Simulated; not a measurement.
# ThCl4 (I4_1/amd): Br_Cl, q = −1

Wanted: the geometry of Br_Cl at charge −1 in ThCl4 (I4_1/amd), and the states that it brings. We take a cell of 80 host atoms with 1 Cl taken out and 1 Br put in.

Program: an electronic-structure code. Level of theory: plane-wave PAW DFT, PBEsol; relaxation and single points of a defect supercell at fixed charge in a uniform background. Results are calculated unless marked as measured.

### 1. The starting structure

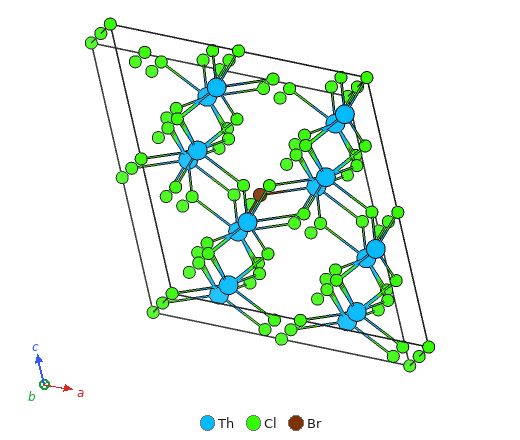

The starting structure, seen from a free direction (thorium blue, chlorine green, bromine brown). Bonds to atoms that aren't drawn are left out. Some periodic images of atoms are drawn too.

The cell holds 80 atoms: 16 Th, 63 Cl and 1 Br. Cell: a = 14.105 Å, b = 14.105 Å, c = 14.105 Å, α = 106.4°, β = 106.4°, γ = 115.8°. It derives from ThCl4 (space group I4_1/amd). Nearest the centre at fractional (0.621, 0.463, 0.657): Br53 at 0.00 Å, Th72 at 2.71 Å, Th71 at 2.89 Å, Cl59 at 3.13 Å, Cl76 at 3.16 Å, Cl55 at 3.46 Å, Cl58 at 3.46 Å, Cl54 at 3.61 Å. The cell carries charge −1.

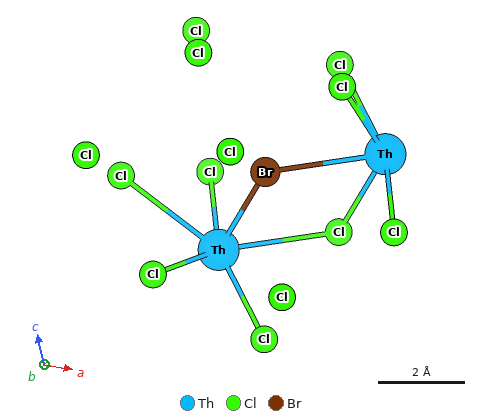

The atoms within 5 Å of the centre. Bonds to atoms that aren't drawn are left out.

As a file:

```xyz
80
Lattice="-8.4479 8.4479 7.4973 8.4479 -8.4479 7.4973 8.4479 8.4479 -7.4973" Properties=species:S:1:pos:R:3 pbc="T T T"
Th    0.0000    4.2239    1.8743
Th    0.0000    0.0000    0.0000
Cl    4.2239   -1.5671    3.2005
Cl    1.5671    0.0000    5.0748
Cl    2.6568    0.0000    0.5482
Cl    0.0000    1.5671    2.4225
Cl    4.2239    2.6568   -1.3261
Cl    5.7911    0.0000    0.5482
Cl    4.2239    1.5671    3.2005
Cl    2.6568    4.2239    1.3261
Th    4.2239    8.4479   -1.8743
Th    4.2239    4.2239   -3.7487
Cl    8.4479    2.6568   -0.5482
Cl    5.7911    4.2239    1.3261
Cl    6.8807    4.2239   -3.2005
Cl    4.2239    5.7911   -1.3261
Cl    8.4479    6.8807   -5.0748
Cl   10.0150    4.2239   -3.2005
Cl    8.4479    5.7911   -0.5482
Cl    6.8807    8.4479   -2.4225
Th    4.2239    0.0000    5.6230
Th    4.2239   -4.2239    3.7487
Cl    8.4479   -5.7911    6.9491
Cl    5.7911   -4.2239    8.8235
Cl    6.8807   -4.2239    4.2969
Cl    4.2239   -2.6568    6.1712
Cl    8.4479   -1.5671    2.4225
Cl   10.0150   -4.2239    4.2969
Cl    8.4479   -2.6568    6.9491
Cl    6.8807    0.0000    5.0748
Th    8.4479    4.2239    1.8743
Th    8.4479    0.0000    0.0000
Cl   12.6718   -1.5671    3.2005
Cl   10.0150    0.0000    5.0748
Cl   11.1046    0.0000    0.5482
Cl    8.4479    1.5671    2.4225
Cl   12.6718    2.6568   -1.3261
Cl   14.2389    0.0000    0.5482
Cl   12.6718    1.5671    3.2005
Cl   11.1046    4.2239    1.3261
Th   -4.2239    8.4479    5.6230
Th   -4.2239    4.2239    3.7487
Cl    0.0000    2.6568    6.9491
Cl   -2.6568    4.2239    8.8235
Cl   -1.5671    4.2239    4.2969
Cl   -4.2239    5.7911    6.1712
Cl    0.0000    6.8807    2.4225
Cl    1.5671    4.2239    4.2969
Cl    0.0000    5.7911    6.9491
Cl   -1.5671    8.4479    5.0748
Th    0.0000   12.6718    1.8743
Th    0.0000    8.4479    0.0000
Br    4.2239    6.8807    3.2005
Cl    1.5671    8.4479    5.0748
Cl    2.6568    8.4479    0.5482
Cl    0.0000   10.0150    2.4225
Cl    4.2239   11.1046   -1.3261
Cl    5.7911    8.4479    0.5482
Cl    4.2239   10.0150    3.2005
Cl    2.6568   12.6718    1.3261
Th    0.0000    4.2239    9.3717
Th    0.0000    0.0000    7.4973
Cl    4.2239   -1.5671   10.6978
Cl    1.5671    0.0000   12.5721
Cl    2.6568    0.0000    8.0455
Cl    0.0000    1.5671    9.9199
Cl    4.2239    2.6568    6.1712
Cl    5.7911    0.0000    8.0455
Cl    4.2239    1.5671   10.6978
Cl    2.6568    4.2239    8.8235
Th    4.2239    8.4479    5.6230
Th    4.2239    4.2239    3.7487
Cl    8.4479    2.6568    6.9491
Cl    5.7911    4.2239    8.8235
Cl    6.8807    4.2239    4.2969
Cl    4.2239    5.7911    6.1712
Cl    8.4479    6.8807    2.4225
Cl   10.0150    4.2239    4.2969
Cl    8.4479    5.7911    6.9491
Cl    6.8807    8.4479    5.0748
```

Screening for the image-charge correction: ε∞ = (4.05, 4.05, 3.65), ε0 = (11.69, 11.69, 6.61), from a response run on this crystal (DFPT, PBEsol) at that run's own cell.

The cell's shortest repeat is 14.1 Å.

Spin is on, and the cell's moment is fixed at 1 μB.

### 2. Relaxation, PBEsol

Each atom starts 0.05 Å or so off its site in a random direction: a symmetric start keeps its symmetry, and would miss off-centre moves and Jahn–Teller distortions. Forces are taken at the zone centre alone. The cell holds 1 electron more than the neutral one, with a uniform background that keeps it neutral on the whole. The electron count is odd, so at least one spin is unpaired; this run locks the moment at 1 μB.

The input, qm1_M1.relax/input.yaml:

```yaml
crystal:
  lattice:
    - [-4.22392626, 4.22392626, 3.74866518]
    - [4.22392626, -4.22392626, 3.74866518]
    - [4.22392626, 4.22392626, -3.74866518]
  atoms:
    - { symbol: Th, position: [0.75, 0.25, 0.5] }
    - { symbol: Th, position: [0.0, 0.0, 0.0] }
    - { symbol: Cl, position: [0.241373, 0.92688, 0.314493] }
    - { symbol: Cl, position: [0.67688, 0.862387, 0.185507] }
    - { symbol: Cl, position: [0.07312, 0.387613, 0.314493] }
    - { symbol: Cl, position: [0.508627, 0.32312, 0.185507] }
    - { symbol: Cl, position: [0.137613, 0.32312, 0.814493] }
    - { symbol: Cl, position: [0.07312, 0.758627, 0.685507] }
    - { symbol: Cl, position: [0.612387, 0.92688, 0.685507] }
    - { symbol: Cl, position: [0.67688, 0.491373, 0.814493] }
  supercell: [2, 2, 2]
  defects: [{ substitution: { at: 52, symbol: Br } }]
total_charge: -1
basis:
  ecutwfc: 420
  xc_grid: 2
hamiltonian:
  xc: pbesol
  pseudopotentials: { kind: paw, paw: { folder: soft_1 }, xc_functional: pbe }
kpoints:
  mp_grid: { grid: [1, 1, 1] }
magnetization:
  spin_polarized: true
  initial_magnetization: 1
  spin_locking: { lock_magnetization: hard }
scf:
  occupations: { method: fixed }
  max_iter: 100
output:
  forces: true
  charged_corrections:
    epsilon: [4.05, 4.05, 3.65]
    static_epsilon: [11.69, 11.69, 6.61]
    defect_position: [0.620686, 0.46344, 0.657247]
relax:
  f_tol: 0.02
  max_steps: 60
  random_displacement: { amplitude: 0.05, seed: 7952 }
checkpoint:
  write: "../qm1_M1.relax.run"
  compress: false
  write_wavefunctions: true
  write_every: 100000
```

Started as:

```
> dft run input.yaml --threads 8 --pin off --max-ram 17899MiB --backend cpu --events-out ev --progress --plain --runs-dir out
```

Numbers of over 12 decimals in the logs are rounded to 6 here.

Output:

```text
[... repeated set-up lines and file paths are left out, and long positions are rounded to six places ...]
Engine: dft, aarch64-unknown-linux-gnu
Pseudopotentials: kind: paw
Pseudopotential: Th, paw, valence charge 12, recommended cutoff 420 eV (normal), soft_1/Th.paw
Pseudopotential: Cl, paw, valence charge 7, recommended cutoff 420 eV (normal), soft_1/Cl.paw
Pseudopotential: Br, paw, valence charge 7, recommended cutoff 420 eV (normal), soft_1/Br.paw
Functional definition: PBEsol
  exchange = pbesol_x
  correlation = pbesol_c
Crystal: 80 atoms, lattice volume = 2140.224 Å³
Basis set: ecut = 420 eV, 41909 PW (Γ), exchange–correlation on 192×192×192 points (8 copies of the dense FFT grid, shifted against one another)
Bands: 401, of which v1, the nominal top of the filled ones, is band 321 counted from 1 (320 counted from 0)
Symmetry: 1 space group operations
k-points: 1
Non-local potential: Th, projectors of the file, l = 0: 3, l = 1: 2, l = 2: 2, l = 3: 3
Non-local potential: Cl, projectors of the file, l = 0: 2, l = 1: 2, l = 2: 1
Non-local potential: Br, projectors of the file, l = 0: 2, l = 1: 2, l = 2: 2
PAW form: soft (Blöchl's): semilocal exchange-correlation on the pseudo side does not see the compensation charge
PAW frozen core: Th, regenerated for the run's functional, and the local potential with it (the file was generated under x = pbe(κ = 0.804, μ = 0.219515), c = pbe(β = 0.066725))
PAW frozen core: Cl, regenerated for the run's functional, and the local potential with it (the file was generated under x = pbe(κ = 0.804, μ = 0.219515), c = pbe(β = 0.066725))
PAW frozen core: Br, regenerated for the run's functional, and the local potential with it (the file was generated under x = pbe(κ = 0.804, μ = 0.219515), c = pbe(β = 0.066725))
PAW one-centre angular grid: Th, 590 points (default); XC on 64 Gauss nodes
PAW one-centre angular grid: Cl, 110 points (default); XC on 64 Gauss nodes
PAW one-centre angular grid: Br, 110 points (default); XC on 64 Gauss nodes
Initial density: superposition of atomic densities (chi_scale 0.1, normalization cell, long waves kept (reshape's long-wave potential 0.02 eV rms))
Starting moments: Σ|m| = 1 μB on 80 of 80 sites
Initial wavefunctions: pseudopotential atomic-orbital guess
Functional: x = pbesol(κ = 0.804, μ = 0.123457), c = pbesol(β = 0.046)
SCF iter   1: F=—  HF=-278740.284211 eV  |F-HF|=—  |Δ(HF+E_count)|=         —  Δρ=2.21e-2 (↑2.21e-2 ↓2.07e-2)  dr2=1.19e2  dr2_m=5.37e-2  M=1.000 μB ∫|m|=1.037 μB  β_m=0.30  ethr=3.10e-3  ⟨swp⟩=4.0  Hψ=2726  notcnv=0  defer=70
preconditioner: auto → Resta (q_TF=auto, 2.232 Å⁻¹)  ε∞=7.6  [insulator: Δε(μ)=0.027 eV  Ē_g=7.072 eV  n_scr=368 (ndim 8)  ℏωp=18.2 eV  f_vac=0.012  ε∞_Penn≈7.6]
spin=Collinear: Resta preconditioning applied to the charge; magnetization (m = ρ↑ − ρ↓) channel mixes plain (no charge-response kernel on spin).
SCF iter   2: F=—  HF=-278723.696774 eV  |F-HF|=—  |Δ(HF+E_count)|=    1.66e1  Δρ=1.18e-2 (↑1.18e-2 ↓1.04e-2)  dr2=2.84e1  dr2_m=1.11e-1  M=1.000 μB ∫|m|=1.042 μB  β_m=0.41  ethr=3.10e-3  ⟨swp⟩=3.0  Hψ=1443  notcnv=0  defer=110
SCF iter   3: F=—  HF=-278718.760767 eV  |F-HF|=—  |Δ(HF+E_count)|=    4.94e0  Δρ=9.01e-3 (↑9.01e-3 ↓4.54e-3)  dr2=8.07e0  dr2_m=2.83e-1  M=1.000 μB ∫|m|=1.426 μB  β_m=0.42  ethr=3.10e-3  ⟨swp⟩=3.0  Hψ=1740  notcnv=0  defer=138
SCF iter   4: F=—  HF=-278717.964082 eV  |F-HF|=—  |Δ(HF+E_count)|=   7.97e-1  Δρ=5.65e-3 (↑5.65e-3 ↓2.74e-3)  dr2=2.87e0  dr2_m=1.13e-1  M=1.000 μB ∫|m|=1.099 μB  β_m=0.46  ethr=1.26e-3  ⟨swp⟩=3.5  Hψ=2330  notcnv=0  defer=139
SCF iter   5: F=—  HF=-278717.666348 eV  |F-HF|=—  |Δ(HF+E_count)|=   2.98e-1  Δρ=4.72e-3 (↑4.72e-3 ↓1.64e-3)  dr2=1.70e0  dr2_m=9.42e-2  M=1.000 μB ∫|m|=1.104 μB  β_m=0.50  ethr=4.48e-4  ⟨swp⟩=4.5  Hψ=1884  notcnv=0  defer=142
SCF iter   6: F=—  HF=-278717.680634 eV  |F-HF|=—  |Δ(HF+E_count)|=   1.43e-2  Δρ=5.17e-3 (↑5.17e-3 ↓1.10e-3)  dr2=1.83e0  dr2_m=1.18e-1  M=1.000 μB ∫|m|=1.112 μB  β_m=0.44  ethr=2.65e-4  ⟨swp⟩=5.0  Hψ=2413  notcnv=0  defer=146
SCF iter   7: F=—  HF=-278717.645189 eV  |F-HF|=—  |Δ(HF+E_count)|=   3.54e-2  Δρ=4.04e-3 (↑4.04e-3 ↓8.65e-4)  dr2=1.06e0  dr2_m=7.64e-2  M=1.000 μB ∫|m|=1.152 μB  β_m=0.45  ethr=2.65e-4  ⟨swp⟩=3.5  Hψ=2018  notcnv=0  defer=139
SCF iter   8: F=—  HF=-278717.632279 eV  |F-HF|=—  |Δ(HF+E_count)|=   1.29e-2  Δρ=2.85e-3 (↑2.85e-3 ↓6.32e-4)  dr2=5.17e-1  dr2_m=3.63e-2  M=1.000 μB ∫|m|=1.111 μB  β_m=0.41  ethr=1.66e-4  ⟨swp⟩=4.0  Hψ=1817  notcnv=0  defer=131
SCF iter   9: F=—  HF=-278717.626632 eV  |F-HF|=—  |Δ(HF+E_count)|=   5.65e-3  Δρ=3.51e-3 (↑3.51e-3 ↓4.36e-4)  dr2=7.70e-1  dr2_m=5.83e-2  M=1.000 μB ∫|m|=1.124 μB  β_m=0.43  ethr=8.06e-5  ⟨swp⟩=4.0  Hψ=772  notcnv=0  defer=157
SCF iter  10: F=—  HF=-278717.641992 eV  |F-HF|=—  |Δ(HF+E_count)|=   1.54e-2  Δρ=3.53e-3 (↑3.53e-3 ↓3.08e-4)  dr2=7.98e-1  dr2_m=6.03e-2  M=1.000 μB ∫|m|=1.128 μB  β_m=0.49  ethr=8.06e-5  ⟨swp⟩=4.5  Hψ=856  notcnv=0  defer=157
SCF iter  11: F=—  HF=-278717.655976 eV  |F-HF|=—  |Δ(HF+E_count)|=   1.40e-2  Δρ=2.54e-3 (↑2.54e-3 ↓2.51e-4)  dr2=3.69e-1  dr2_m=3.03e-2  M=1.000 μB ∫|m|=1.115 μB  β_m=0.37  ethr=8.06e-5  ⟨swp⟩=5.5  Hψ=905  notcnv=0  defer=157
SCF iter  12: F=—  HF=-278717.666197 eV  |F-HF|=—  |Δ(HF+E_count)|=   1.02e-2  Δρ=4.08e-3 (↑4.08e-3 ↓1.50e-4)  dr2=1.08e0  dr2_m=8.11e-2  M=1.000 μB ∫|m|=1.130 μB  β_m=0.30  ethr=5.75e-5  ⟨swp⟩=4.0  Hψ=847  notcnv=0  defer=157  recentre
SCF iter  13: F=—  HF=-278717.642778 eV  |F-HF|=—  |Δ(HF+E_count)|=   2.34e-2  Δρ=1.87e-3 (↑1.87e-3 ↓1.90e-4)  dr2=1.85e-1  dr2_m=1.69e-2  M=1.000 μB ∫|m|=1.113 μB  β_m=0.41  ethr=5.75e-5  ⟨swp⟩=4.5  Hψ=756  notcnv=0  defer=154
SCF iter  14: F=—  HF=-278717.639719 eV  |F-HF|=—  |Δ(HF+E_count)|=   3.06e-3  Δρ=1.23e-3 (↑1.23e-3 ↓1.39e-4)  dr2=7.03e-2  dr2_m=7.39e-3  M=1.000 μB ∫|m|=1.113 μB  β_m=0.59  ethr=2.88e-5  ⟨swp⟩=4.5  Hψ=755  notcnv=0  defer=157
SCF iter  15: F=—  HF=-278717.644417 eV  |F-HF|=—  |Δ(HF+E_count)|=   4.70e-3  Δρ=1.28e-3 (↑1.28e-3 ↓9.90e-5)  dr2=1.04e-1  dr2_m=7.80e-3  M=1.000 μB ∫|m|=1.119 μB  β_m=0.47  ethr=1.10e-5  ⟨swp⟩=4.5  Hψ=914  notcnv=0  defer=157
SCF iter  16: F=—  HF=-278717.641125 eV  |F-HF|=—  |Δ(HF+E_count)|=   3.29e-3  Δρ=9.60e-4 (↑9.60e-4 ↓6.73e-5)  dr2=5.21e-2  dr2_m=4.50e-3  M=1.000 μB ∫|m|=1.118 μB  β_m=0.41  ethr=1.10e-5  ⟨swp⟩=4.5  Hψ=747  notcnv=0  defer=157
SCF iter  17: F=—  HF=-278717.642413 eV  |F-HF|=—  |Δ(HF+E_count)|=   1.29e-3  Δρ=1.49e-3 (↑1.49e-3 ↓4.77e-5)  dr2=1.22e-1  dr2_m=1.09e-2  M=1.000 μB ∫|m|=1.123 μB  β_m=0.41  ethr=8.13e-6  ⟨swp⟩=3.5  Hψ=737  notcnv=0  defer=157  recentre
[...]
SCF iter   2: F=—  HF=-278718.291261 eV  |F-HF|=—  |Δ(HF+E_count)|=   3.34e-4  Δρ=1.90e-4 (↑1.90e-4 ↓1.84e-4)  dr2=2.20e-3  dr2_m=6.97e-6  M=1.000 μB ∫|m|=1.122 μB  β_m=0.61  ethr=6.87e-7  ⟨swp⟩=3.0  Hψ=1301  notcnv=0  defer=157
SCF iter   3: F=—  HF=-278718.291349 eV  |F-HF|=—  |Δ(HF+E_count)|=   8.82e-5  Δρ=2.60e-4 (↑2.60e-4 ↓5.06e-5)  dr2=4.83e-3  dr2_m=2.98e-4  M=1.000 μB ∫|m|=1.122 μB  β_m=0.43  ethr=3.44e-7  ⟨swp⟩=4.5  Hψ=1460  notcnv=0  defer=157  recentre
SCF iter   4: F=—  HF=-278718.291102 eV  |F-HF|=—  |Δ(HF+E_count)|=   2.47e-4  Δρ=4.29e-5 (↑4.29e-5 ↓3.14e-5)  dr2=1.59e-4  dr2_m=3.89e-6  M=1.000 μB ∫|m|=1.122 μB  β_m=0.54  ethr=3.44e-7  ⟨swp⟩=3.5  Hψ=827  notcnv=0  defer=156
SCF iter   5: F=—  HF=-278718.291137 eV  |F-HF|=—  |Δ(HF+E_count)|=   3.51e-5  Δρ=2.31e-5 (↑2.31e-5 ↓1.09e-5)  dr2=4.48e-5  dr2_m=1.82e-6  M=1.000 μB ∫|m|=1.122 μB  β_m=0.53  ethr=2.47e-8  ⟨swp⟩=3.5  Hψ=1242  notcnv=0  defer=121
SCF iter   6: F=—  HF=-278718.290885 eV  |F-HF|=—  |Δ(HF+E_count)|=   2.53e-4  Δρ=1.77e-5 (↑1.77e-5 ↓5.65e-6)  dr2=2.37e-5  dr2_m=1.26e-6  M=1.000 μB ∫|m|=1.122 μB  β_m=0.46  ethr=6.98e-9  ⟨swp⟩=3.5  Hψ=1024  notcnv=0  defer=104
SCF iter   7: F=—  HF=-278718.290885 eV  |F-HF|=—  |Δ(HF+E_count)|=   2.84e-8  Δρ=4.55e-6 (↑4.55e-6 ↓3.98e-6)  dr2=1.57e-6  dr2_m=2.40e-8  M=1.000 μB ∫|m|=1.122 μB  β_m=0.63  ethr=3.70e-9  ⟨swp⟩=3.0  Hψ=745  notcnv=0  defer=103
SCF iter   8: F=—  HF=-278718.290886 eV  |F-HF|=—  |Δ(HF+E_count)|=   1.26e-6  Δρ=3.17e-6 (↑3.17e-6 ↓1.71e-6)  dr2=8.71e-7  dr2_m=2.94e-8  M=1.000 μB ∫|m|=1.122 μB  β_m=0.64  ethr=2.46e-10  ⟨swp⟩=3.0  Hψ=1126  notcnv=0  defer=103
SCF iter   9: F=—  HF=-278718.290886 eV  |F-HF|=—  |Δ(HF+E_count)|=   3.31e-7  Δρ=1.81e-6 (↑1.81e-6 ↓6.87e-7)  dr2=2.49e-7  dr2_m=1.20e-8  M=1.000 μB ∫|m|=1.122 μB  β_m=0.59  ethr=1.36e-10  ⟨swp⟩=2.5  Hψ=1086  notcnv=0  defer=103
iter 10 did not close the SCF: its close was put off for a magnetic moment that had not settled (scf_convergence_deferred on its scf_iter line)
SCF iter  10: F=-278718.290886 eV  HF=-278718.290886 eV  |F-HF|=2.79e-8  |Δ(HF+E_count)|=   4.30e-8  Δρ=9.82e-7 (↑9.82e-7 ↓3.51e-7)  dr2=7.33e-8  dr2_m=3.84e-9  M=1.000 μB ∫|m|=1.122 μB  β_m=0.58  ethr=1.56e-11  ⟨swp⟩=5.5  Hψ=1881  notcnv=0
iter 11 did not close the SCF: its close was put off for a magnetic moment that had not settled (scf_convergence_deferred on its scf_iter line)
SCF iter  11: F=-278718.290886 eV  HF=-278718.290886 eV  |F-HF|=2.80e-8  |Δ(HF+E_count)|=   1.53e-8  Δρ=7.80e-7 (↑7.80e-7 ↓2.32e-7)  dr2=4.78e-8  dr2_m=2.52e-9  M=1.000 μB ∫|m|=1.122 μB  β_m=0.49  ethr=1.14e-11  ⟨swp⟩=3.0  Hψ=2273  notcnv=0
SCF iter  12: F=-278718.290886 eV  HF=-278718.290886 eV  |F-HF|=1.05e-9  |Δ(HF+E_count)|=   3.73e-9  Δρ=2.72e-7 (↑2.72e-7 ↓1.51e-7)  dr2=6.44e-9  dr2_m=2.30e-10  M=1.000 μB ∫|m|=1.122 μB  ethr=7.46e-12  ⟨swp⟩=2.0  Hψ=1556  notcnv=0
SCF 5 converged in 12 iterations: F = -278718.290886 eV  dr2 = 6.44e-9
relax step   5: F+E_penalty+E_count = -278718.29088627 eV  Δ(F+E_penalty+E_count) = -1.492e-3 eV  max|allowed force component| = 6.089e-3 eV/Å  Δτ_max = 0.0291 Å  (12 SCF iters, accepted)
NSCF: frozen V_eff on 1 k-points
the band table was solved once a step of the walk had ended and its energy, with any forces and stress, was formed, with the checks that follow a solve (3587 applications of the Hamiltonian). They found nothing against the state; [...]
SCF converged after 12 iterations
Stability checked in part: among states of this total moment the steps that led to this state did not find it unstable. No probe was made; neither looks for a lower state of another moment (fixed_total_moment; see scf.lower_state_search)
Magnetization: 1.0000 μB (321.0000 up, 320.0000 down)
Absolute magnetization: 1.1162 μB (∫|ρ↑−ρ↓|, with the PAW one-centre terms)
Spin contamination: 0.0002 ħ² per cell (⟨S²⟩ above its minimum at these occupations)
Per-site moments (μB) at R_I (Å): [(0.040012, 1.116989), (0.040310, 1.118822), (0.000182255, 1.115706), [... 77 left out ...]
Free energy (F): -278718.290886 eV
Harris-Foulkes:  -278718.290886 eV  (|F-HF|=1.05e-9)
Internal energy: -278718.290886 eV  (E = F + TS)
E sigma→0 (E₀):  -278718.290886 eV
Fermi energy:    8.015565 (↑ 8.015565, ↓ 4.236299) eV
--- Per-component energies (eV) ---
  E_band       = -2433.194697
  E_kinetic    = 13318.788198
  E_local      = -24440.551306  (includes V_loc(G=0)·N_el)
  E_nonlocal   = 4475.403456
  E_hartree    = 7746.218275
  E_xc         = -16397.951763
  E_vxc        = -10285.038738  (∫ρ·V_xc dr)
  E_paw        = -229467.005726  (= ΣΔE_a)
  E_vpaw       = -994.239503  (= ΣTr[D̂ρ^β])
  E_aug_tail   = 0.006932  (compensation charges beyond the density's cutoff)
  E_ewald      = -33960.426161
  E_core_change = 7.227208  (= ΣΔE_core)
  E_smearing   = -0.000000  (= −TS)
  E_closure    = 0.000000  (closes the sum)
  E_deformation_potential = -12.260884  (in the stress; not in F)
  Σ components = -278718.290886   (vs F -278718.290886, Δ=0.00e0)
--- Forces (eV/Å), atoms counted from 1 ---
  atom   1  Th     0.00100701     0.00052834     0.00285838
  atom   2  Th     0.00168505    -0.00045575     0.00506725
  [... 7 atoms left out ...]
  atom  10  Cl     0.00049920    -0.00108790     0.00011411
  [... 42 atoms left out ...]
  atom  53  Br     0.00120261    -0.00372135     0.00157730
  atom  54  Cl     0.00008747    -0.00087133    -0.00183828
  atom  55  Cl    -0.00098044     0.00204072    -0.00056466
  [... 2 atoms left out ...]
  atom  58  Cl     0.00083948     0.00140532     0.00114738
  atom  59  Cl    -0.00139502    -0.00007927    -0.00015042
  [... 11 atoms left out ...]
  atom  71  Th    -0.00059337     0.00369587     0.00608893
  atom  72  Th    -0.00246945     0.00313795    -0.00163213
  [... 3 atoms left out ...]
  atom  76  Cl     0.00059615    -0.00009474    -0.00292417
  [... 3 atoms left out ...]
  atom  80  Cl    -0.00070122    -0.00059870    -0.00278466
  max |Σ_I F_I| component: 7.27e-6 eV/Å
--- Charged-cell corrections in eV (Makov–Payne, q = -1.000 e, ε = [11.690, 11.690, 6.610]) ---
  F (periodic)     = -278718.290886  (uncorrected; the corrections below are reported, never added to it)
  E_corr1          = +0.166913  (monopole, q²α_M/2ε̄L, of the cell on which ε is isotropic)
  F Makov-Payne    = -278718.123973  (F + E_corr1; no measured alignment; for a localised charge, not one spread in a band: unchecked)
  no potential alignment in this run, which stands beside a crystal: run the host's input off dft write-host-input, and read the two finished runs by dft place-levels (neither reads a slab, a wire or a sheet, whose cell leaves a vacuum)
--- Band table (eV) ---
  k-point 0 ↑: bands = ["-33.7379", "-33.7358", "-33.7352", "-33.7351", [... 393 left out ...] "8.5106", "8.5148", "8.5195", "8.5214"]
  k-point 0 ↓: bands = ["-33.7108", "-33.7088", "-33.7080", "-33.7077", [... 393 left out ...] "8.5346", "8.5362", "8.5386", "8.5460"]
--- Relaxed structure (5 steps of the walk, 5 accepted, 0 SCFs on fresh bases) ---
  F+E_penalty+E_count = -278718.29088627 eV   max|allowed force component| = 6.089e-3 eV/Å
  atoms:
    - { symbol: Th, position: [0.374792, 0.125568, 0.250290] }
    - { symbol: Th, position: [1.2877496711348219e-5, 0.000459, 0.000315] }
    [... 7 atoms left out ...]
    - { symbol: Cl, position: [0.332353, 0.245329, 0.401635] }
    [... 42 atoms left out ...]
    - { symbol: Br, position: [0.611930, 0.453060, 0.657630] }
    - { symbol: Cl, position: [0.841971, 0.432062, 0.596166] }
    - { symbol: Cl, position: [0.542255, 0.192744, 0.664611] }
    [... 2 atoms left out ...]
    - { symbol: Cl, position: [0.540925, 0.378267, 0.848687] }
    - { symbol: Cl, position: [0.808074, 0.465373, 0.845248] }
    [... 11 atoms left out ...]
    - { symbol: Th, position: [0.876867, 0.626955, 0.750507] }
    - { symbol: Th, position: [0.496214, 0.500924, 0.495898] }
    [... 3 atoms left out ...]
    - { symbol: Cl, position: [0.752230, 0.660545, 0.592621] }
    [... 3 atoms left out ...]
    - { symbol: Cl, position: [0.840691, 0.746422, 0.909271] }
```

Wall time 2.5 min (8 threads of Arm Neoverse V2, shared host); peak memory 4.7 GiB.

(Part 1 of 2 ends here.)

[Logs are printed without paths, hosts, clocks, repeated set-up lines and the standing remarks that a program may print on its own settings, such as how far it seeks lower states.]

[Hosts, paths, dates, database ids (printed as entryN), source tags and the programs' standing remarks are cut or masked in the printed files.]

[A defect's name tells the site on which it was built; relaxed atoms can leave that site.]

[For some hosts the program warned that the k-mesh of the response run may be too coarse for force constants and the static dielectric constant; such warnings are not shown here.]
